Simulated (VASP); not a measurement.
# Electron bands of WB

WB in the orthorhombic space group Cmcm; a = 3.119 Å, b = 8.368 Å and c = 3.053 Å. The bands below were computed with LDA in VASP (10 × 10 × 10 k-points). Zero is the Fermi level.

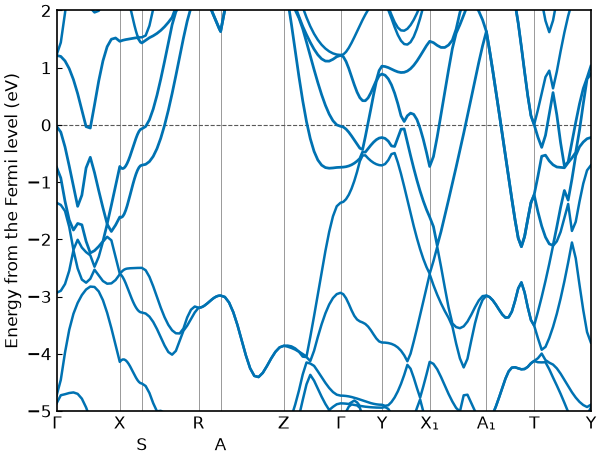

Three bands cross the Fermi level on these lines, so there is no gap. The lowest of them runs from −2.24 eV between X and Γ (about 47 % of the way from X) to 2.60 eV between A and Z (about 33 % of the way from A). Another, higher up, runs from −2.13 eV between T and A₁ (about 27 % of the way from T) to 2.60 eV between A and Z (about 33 % of the way from A). Spin–orbit coupling is left out; with W in the crystal it would split and shift some of these bands, gaps included. Whether WB takes this structure at room conditions isn't tested here.

Cost of the run (VASP, SCF and bands, LDA, BW, 4 atoms, k-mesh 10×10×10, cutoff 420 eV): 26 s of wall time on 4 MPI ranks of Intel Xeon 6975P-C (Granite Rapids), shared host.
